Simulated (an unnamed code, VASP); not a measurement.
# Zn2Se in two plane-wave programs, part 2 of 2

Aim: how closely do two programs agree when they are given the same cell, functional and k mesh? The cell is invented: As first built, before any earlier steps moved the atoms (in the runner's words): it takes the Cu2Se structure with some of its atoms replaced by other elements, volume scaled by an estimate. It may not be a known or stable phase. The cell is taken from a series of VASP runs on this material, whose earlier steps may have relaxed, scaled or displaced it; both programs get it as it stands. Valence electrons are named where the data sets of a main pair hold unlike numbers.

VASP 6.6.1 and the unnamed code.

So far: The starting structure; VASP: band structure, PBE; the unnamed code: band structure, PBE; Comparison; the unnamed code: band structure, PBEsol.

## 6. VASP: band structure, PBEsol

Level of this step: PBEsol; plane waves and PAW (Se, Zn); invented cell (VASP).

The same cell, functional, mesh and smearing now go to VASP, with its own data sets.

INCAR

```
SYSTEM = Zn2Se
PREC = Accurate
ENCUT = 400
EDIFF = 1E-06
NELM = 100
ISMEAR = 0
SIGMA = 0.02
LREAL = .FALSE.
ALGO = Normal
GGA = PS
LORBIT = 11
LWAVE = .FALSE.
LCHARG = .FALSE.
KPAR = 4
```

POSCAR

```
Zn2Se
1.0
    0.0000000000      3.2091025107      3.2091025107
    3.2091025107      0.0000000000      3.2091025107
    3.2091025107      3.2091025107      0.0000000000
Se Zn
1 2
Direct
    0.0000000000      0.0000000000      0.0000000000
    0.7500000000      0.7500000000      0.7500000000
    0.2500000000      0.2500000000      0.2500000000
```

KPOINTS

```
Automatic mesh
0
Gamma
4 4 4
0 0 0
```

KPOINTS_OPT

```
Line mode
16
Line-mode
Reciprocal
  0.00000000   0.00000000   0.00000000 GAMMA
  0.50000000   0.00000000   0.50000000 X

  0.50000000   0.00000000   0.50000000 X
  0.50000000   0.25000000   0.75000000 W

  0.50000000   0.25000000   0.75000000 W
  0.37500000   0.37500000   0.75000000 K

  0.37500000   0.37500000   0.75000000 K
  0.00000000   0.00000000   0.00000000 GAMMA

  0.00000000   0.00000000   0.00000000 GAMMA
  0.50000000   0.50000000   0.50000000 L

  0.50000000   0.50000000   0.50000000 L
  0.62500000   0.25000000   0.62500000 U

  0.62500000   0.25000000   0.62500000 U
  0.50000000   0.25000000   0.75000000 W

  0.50000000   0.25000000   0.75000000 W
  0.50000000   0.50000000   0.50000000 L

  0.50000000   0.50000000   0.50000000 L
  0.37500000   0.37500000   0.75000000 K

  0.62500000   0.25000000   0.62500000 U
  0.50000000   0.00000000   0.50000000 X
```

The projector-augmented-wave data sets are Se and Zn (PBE family, release 64).

Command:

```bash
$ mpirun -np 4 vasp_std
```

Numbers of over 12 decimals in the logs are rounded to 6 here.

Output:

```text
[banner, memory and clock lines left out]
running    4 mpi-ranks, on    1 nodes
[...]
|                                                                             |
|               ----> ADVICE to this user running VASP <----                  |
|                                                                             |
|     You enforced a specific xc type in the INCAR file but a different       |
|     [... a line on the potential file left out ...]
|     I HOPE YOU KNOW WHAT YOU ARE DOING!                                     |
|                                                                             |

 LDA part: xc-table for (Slater+PW92), standard interpolation
 POSCAR, INCAR and KPOINTS ok, starting setup
[...]
entering main loop
       N       E                     dE             d eps       ncg     rms          rms(c)
DAV:   1     0.138598319788E+03    0.13860E+03   -0.12819E+04   304   0.168E+03
DAV:   2     0.181706778526E+01   -0.13678E+03   -0.13350E+03   307   0.309E+02
[...]
DAV:  11    -0.673186381247E+01   -0.29699E-05   -0.73951E-06   313   0.236E-02    0.394E-03
DAV:  12    -0.673186386125E+01   -0.48780E-07   -0.32227E-07   178   0.410E-03
   1 F= -.67318639E+01 E0= -.67318637E+01  d E =-.381038E-06
 Start KPOINTS_OPT (optional k-point list driver)
k-point batch [1-8\160]
       N       E                     dE             ncg
DAV:   1     0.234097108482E+03   -0.93297E+03      304
DAV:   2    -0.893305943514E+03   -0.11274E+04      307
DAV:   3    -0.974984710516E+03   -0.81679E+02      351
DAV:   4    -0.976590304847E+03   -0.16056E+01      310
DAV:   5    -0.976603191623E+03   -0.12887E-01      322
DAV:   6    -0.976603356574E+03   -0.16495E-03      316
DAV:   7    -0.976603359698E+03   -0.31243E-05      252
DAV:   8    -0.976603359781E+03   -0.82822E-07      182
[...]
k-point batch [153-160\160]
       N       E                     dE             ncg
DAV:   1     0.212801579580E+02   -0.65233E+04      304
DAV:   2    -0.983395794214E+03   -0.10047E+04      307
DAV:   3    -0.103896585713E+04   -0.55570E+02      343
DAV:   4    -0.103975003095E+04   -0.78417E+00      349
DAV:   5    -0.103975417440E+04   -0.41435E-02      316
DAV:   6    -0.103975420352E+04   -0.29118E-04      349
DAV:   7    -0.103975420380E+04   -0.28742E-06      194
```

From OUTCAR (step 6):

```text
  Total       -1.6576993     -1.6576993     -1.6576993      0.0000000      0.0000000     -0.0000000
  in kB      -40.1823732    -40.1823732    -40.1823732      0.0000000      0.0000000     -0.0000000
  external PRESSURE =     -40.1823732 kB  Pullay stress =       0.0000000 kB

 POSITION                                       TOTAL-FORCE (eV/Angst)
 -----------------------------------------------------------------------------------
      0.00000      0.00000      0.00000        -0.000000     -0.000000     -0.000000
      4.81365      4.81365      4.81365        -0.000000     -0.000000     -0.000000
      1.60455      1.60455      1.60455         0.000000      0.000000      0.000000
 -----------------------------------------------------------------------------------
    total drift:                               -0.000000      0.000000      0.000000

  FREE ENERGIE OF THE ION-ELECTRON SYSTEM (eV)
  ---------------------------------------------------
  free  energy   TOTEN  =        -6.7318638612 eV

  energy  without entropy=       -6.7318634802  energy(sigma->0) =       -6.73186367

[... 2 parts as in an earlier step ...]

[... 1 further part left out ...]
[key lines of the parts left out:]
E-fermi :   2.2226
```

At this level the cell is under a tension of 4.0 GPa, so at these settings it is away from equilibrium.

## 7. Side by side

What differs besides the data sets and the points named for the pairs above, as far as they apply: the data sets hold 40 valence electrons in the unnamed code (on its default PAW (the set named soft_2) files) and 30 in VASP; the unnamed code makes its cores anew for this functional, VASP keeps those of its PBE data sets. Total energies have different zeros and are not compared.

The two programs side by side:

| quantity | unnamed code | VASP | difference |
| --- | --- | --- | --- |
| pressure (GPa) | -3.84 | -4.02 | +0.18 |

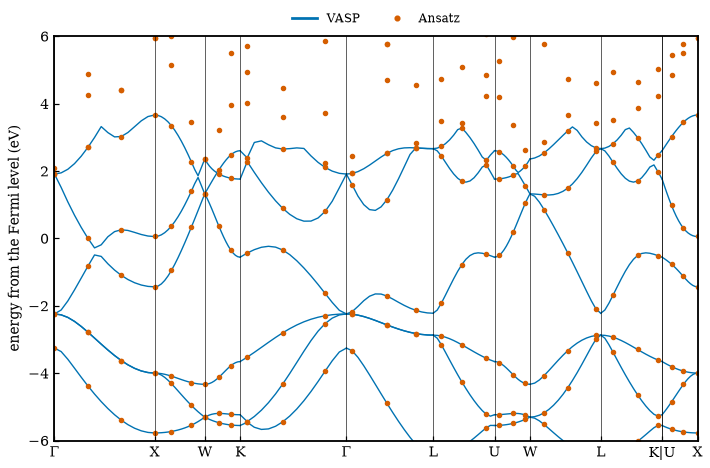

Bands from VASP (lines) and levels from the unnamed code (dots). Dots without a line are higher empty bands that the VASP plot leaves out.

Levels from 3 eV below to 2 eV above the Fermi level differ by 3 meV r.m.s. and 6 meV at most; each VASP level is matched to the nearest of the unnamed code, which flatters the figure a little. The unnamed code's pressure holds a Pulay correction of 0.04 GPa; VASP's holds none.

## 8. The unnamed code: band structure, PBE, spin-orbit coupling

With cell and atoms fixed, the geometry can't cause a difference; cores, projectors, grids and the points listed under the comparison can.

The cell is taken from a series of VASP runs on this material, whose earlier steps may have relaxed, scaled or displaced it; both programs get it as it stands.

input.yaml

```yaml
crystal:
  lattice:
    - [0.0, 3.2091025107, 3.2091025107]
    - [3.2091025107, 0.0, 3.2091025107]
    - [3.2091025107, 3.2091025107, 0.0]
  atoms:
    - { symbol: Se, position: [0.0, 0.0, 0.0] }
    - { symbol: Zn, position: [0.75, 0.75, 0.75] }
    - { symbol: Zn, position: [0.25, 0.25, 0.25] }
hamiltonian:
  xc: pbe
  pseudopotentials: { kind: paw_fr }
magnetization:
  noncollinear: true
  spin_orbit: true
kpoints:
  mp_grid: { grid: [5, 5, 5] }
  band_path:
    path:
      - [0.0, 0.0, 0.0]
      - [0.16667, 0.0, 0.16667]
      - [0.33333, 0.0, 0.33333]
      - [0.5, 0.0, 0.5]
      - [0.5, 0.08333, 0.58333]
      - [0.5, 0.18333, 0.68333]
      - [0.5, 0.25, 0.75]
      - [0.45, 0.3, 0.75]
      - [0.40833, 0.34167, 0.75]
      - [0.35, 0.35, 0.7]
      - [0.225, 0.225, 0.45]
      - [0.075, 0.075, 0.15]
      - [0.03333, 0.03333, 0.03333]
      - [0.23333, 0.23333, 0.23333]
      - [0.4, 0.4, 0.4]
      - [0.51667, 0.46667, 0.51667]
      - [0.55833, 0.38333, 0.55833]
      - [0.60833, 0.28333, 0.60833]
      - [0.60833, 0.25, 0.64167]
      - [0.55833, 0.25, 0.69167]
      - [0.51667, 0.25, 0.73333]
      - [0.5, 0.3, 0.7]
      - [0.5, 0.38333, 0.61667]
      - [0.5, 0.48333, 0.51667]
      - [0.475, 0.475, 0.55]
      - [0.425, 0.425, 0.65]
      - [0.38333, 0.38333, 0.73333]
      - [0.59167, 0.18333, 0.59167]
      - [0.55, 0.1, 0.55]
      - [0.5, 0.0, 0.5]
    npoints: 1
scf:
  occupations: { method: gaussian, width: 0.02 }
  n_extra_bands: 14
output:
  forces: true
  stress: true
  eigenvalues: true
  write_density: true
  write_potential: true
  elf: true
  volumetric_format: npy
```

Command:

```bash
$ dft run input.yaml --threads 2 --pin off --max-ram 4608MiB --backend cpu --events-out ev --progress --plain --runs-dir out
```

Output:

```text
[...]
non-collinear run that drives no moment, with spin-orbit: no starting moment large enough to seed its density (crystal.atoms[].spin), no starting occupations that ask for one, no magnetisation constraint and no magnetic field, so the semilocal B_xc is pinned to zero
Crystal: 3 atoms, lattice volume = 66.097 Å³
[...]
k-point 0: bands = [... 36 lower, 5.6382, 5.6382, 5.6382, 5.6382, 9.6211, 9.6211, 9.7535, 9.7535, ... 10 higher]
  k-point 1: bands = [... 36 lower, 5.3727, 5.3727, 6.1497, 6.1497, 8.7195, 8.7195, 10.1684, 10.1684, ... 10 higher]
  k-point 2: bands = [... 36 lower, 5.0418, 5.0418, 5.6616, 5.6616, 10.4544, 10.4544, 10.5273, 10.5273, ... 10 higher]
  k-point 9: bands = [... 36 lower, 3.8708, 3.8708, 8.4154, 8.4154, 8.8548, 8.8548, 9.8494, 9.8494, ... 10 higher]
[key lines of the parts left out:]
SCF converged after 8 iterations
Magnetization: |M| = 0.0000 μB,  M = (+0.0000, +0.0000, +0.0000) μB
Free energy (F): -12107.157770 eV
Fermi energy:    8.415361 eV
P = ⅓ Tr σ = -0.2353 GPa (-2.353 kbar)
```

The job ended after 23 s (2 threads of Arm Neoverse N1, shared host; peak memory 0.54 GiB).

## 9. VASP: band structure, PBE, spin-orbit coupling

The same cell, functional, mesh and smearing now go to VASP, with its own data sets.

Edit INCAR of step 6 so:

```diff
@@ -9,3 +9,9 @@
 ALGO = Normal
-GGA = PS
+GGA = PE
+LNONCOLLINEAR = .TRUE.
+MAGMOM = 0 0 0 0 0 0 0 0 0
+NBANDS = 42
+GGA_COMPAT = .FALSE.
+LASPH = .TRUE.
+LSORBIT = .TRUE.
 LORBIT = 11
```

POSCAR is that of step 6.

KPOINTS

```
Automatic mesh
0
Gamma
5 5 5
0 0 0
```

KPOINTS_OPT is that of step 6.

Command:

```bash
$ mpirun -np 4 vasp_ncl
```

Output:

```text
[... set-up lines as in an earlier step ...]
 entering main loop
       N       E                     dE             d eps       ncg     rms          rms(c)
DAV:   1     0.183794450591E+03    0.18379E+03   -0.11916E+04   840   0.149E+03
DAV:   2     0.130214914148E+02   -0.17077E+03   -0.16388E+03   850   0.340E+02
DAV:   3    -0.513903655804E+01   -0.18161E+02   -0.17637E+02   996   0.111E+02
DAV:   4    -0.568943249040E+01   -0.55040E+00   -0.54578E+00   892   0.184E+01
[...]
DAV:  11    -0.547169182210E+01   -0.22971E-04   -0.28966E-05   890   0.360E-02    0.113E-02
DAV:  12    -0.547169547072E+01   -0.36486E-05   -0.44647E-06   840   0.157E-02    0.356E-03
DAV:  13    -0.547169564107E+01   -0.17034E-06   -0.11688E-06   742   0.160E-02
   1 F= -.54716956E+01 E0= -.54706124E+01  d E =-.216649E-02  mag=    -0.0000     0.0000     0.0000
 Start KPOINTS_OPT (optional k-point list driver)
k-point batch [1-10\160]
       N       E                     dE             ncg
DAV:   1     0.764125341471E+03   -0.59398E+03      840
DAV:   2    -0.988066428341E+03   -0.17522E+04      840
DAV:   3    -0.118114777436E+04   -0.19308E+03      952
DAV:   4    -0.118694691095E+04   -0.57991E+01      912
DAV:   5    -0.118698609758E+04   -0.39187E-01      982
DAV:   6    -0.118698645003E+04   -0.35245E-03      930
DAV:   7    -0.118698645443E+04   -0.44021E-05      972
DAV:   8    -0.118698645450E+04   -0.61878E-07      604
[...]
k-point batch [151-160\160]
       N       E                     dE             ncg
DAV:   1     0.626131133648E+03   -0.76251E+04      840
DAV:   2    -0.107865003588E+04   -0.17048E+04      840
DAV:   3    -0.125332095336E+04   -0.17467E+03      994
DAV:   4    -0.125776418462E+04   -0.44432E+01      932
DAV:   5    -0.125778783338E+04   -0.23649E-01      984
DAV:   6    -0.125778800511E+04   -0.17173E-03      940
DAV:   7    -0.125778800709E+04   -0.19786E-05      982
DAV:   8    -0.125778800711E+04   -0.26859E-07      606
```

Hardware: 4 MPI ranks of AMD EPYC 7R43 (Zen 3), shared host.

OUTCAR, selected parts (step 9):

```text
  Total       -0.1903021     -0.1903021     -0.1903021      0.0000000      0.0000000     -0.0000000
  in kB       -4.6128928     -4.6128928     -4.6128928      0.0000000      0.0000000     -0.0000000
  external PRESSURE =      -4.6128928 kB  Pullay stress =       0.0000000 kB

 POSITION                                       TOTAL-FORCE (eV/Angst)
 -----------------------------------------------------------------------------------
      0.00000      0.00000      0.00000         0.000000      0.000000      0.000000
      4.81365      4.81365      4.81365        -0.000000      0.000000     -0.000000
      1.60455      1.60455      1.60455        -0.000000     -0.000000      0.000000
 -----------------------------------------------------------------------------------
    total drift:                                0.000000      0.000000      0.000000

  FREE ENERGIE OF THE ION-ELECTRON SYSTEM (eV)
  ---------------------------------------------------
  free  energy   TOTEN  =        -5.4716956411 eV

  energy  without entropy=       -5.4695291528  energy(sigma->0) =       -5.47061240

 magnetization (x)
# of ion       s       p       d       tot
------------------------------------------
    1        0.000  -0.000  -0.000  -0.000
    2        0.000   0.000   0.000   0.000
    3        0.000   0.000   0.000   0.000
--------------------------------------------------
tot          0.000  -0.000  -0.000  -0.000

 magnetization (y)
# of ion       s       p       d       tot
------------------------------------------
    1        0.000  -0.000   0.000  -0.000
    2        0.000   0.000  -0.000  -0.000
    3        0.000   0.000   0.000   0.000
--------------------------------------------------
tot          0.000  -0.000  -0.000  -0.000

 magnetization (z)
# of ion       s       p       d       tot
------------------------------------------
    1        0.000   0.000   0.000   0.000
    2        0.000   0.000  -0.000  -0.000
    3        0.000   0.000  -0.000  -0.000
--------------------------------------------------
tot          0.000   0.000  -0.000  -0.000

[... 1 part as in an earlier step ...]

[... 2 further parts left out ...]
[key lines of the parts left out:]
E-fermi :   3.0275
```

The run ends at a pressure of -0.46 GPa.

## 10. Side by side

What differs besides the data sets and the points named for the pairs above, as far as they apply: spin-orbit coupling enters by fully relativistic files in the unnamed code and inside the spheres in VASP; the data sets hold 40 valence electrons in the unnamed code (on its fully relativistic PAW (standard-fr) files) and 30 in VASP. Total energies have different zeros and are not compared.

Both answers:

| quantity | unnamed code | VASP | difference |
| --- | --- | --- | --- |
| pressure (GPa) | -0.24 | -0.46 | +0.23 |

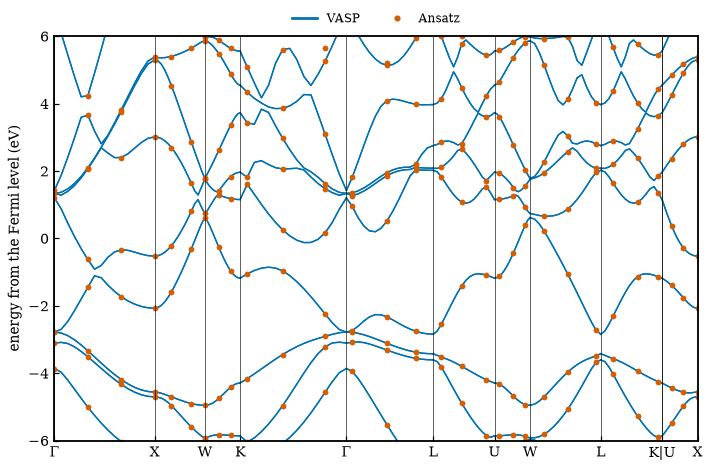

Bands from VASP (lines) and levels from the unnamed code (dots). Dots without a line are higher empty bands that the VASP plot leaves out.

Levels from 3 eV below to 2 eV above the Fermi level differ by 2 meV r.m.s. and 4 meV at most; each VASP level is matched to the nearest of the unnamed code, which flatters the figure a little. The unnamed code's pressure holds a Pulay correction of 0.05 GPa; VASP's holds none.

## 11. What came out

```yaml
r_m_s_difference_of_levels_near_the_fermi_level_band_structure_pbe: 1.4 meV
r_m_s_difference_of_levels_near_the_fermi_level_band_structure_pbesol: 2.6 meV
r_m_s_difference_of_levels_near_the_fermi_level_band_structure_pbe_spin_orbit_coupling: 1.6 meV
```

The r.m.s. difference of levels near the Fermi level is 2.6 meV (band structure, PBEsol), within the 80 meV picked in this series as the mark of a large difference. The data sets hold unlike numbers of valence electrons (40 in the unnamed code and 30 in VASP), so part of the differences comes from the potentials. 2 further runs of this series are not shown here. How closely two codes agree says nothing of how well the functional describes the real material.

[Lines on the potential files, build, host, timing and source positions are cut from VASP's logs without a mark.]

[Logs are printed without paths, hosts, clocks, repeated set-up lines and the standing remarks that a program may print on its own settings, such as how far it seeks lower states.]

[Hosts, paths, dates, database ids (printed as entryN), source tags and the programs' standing remarks are cut or masked in the printed files.]
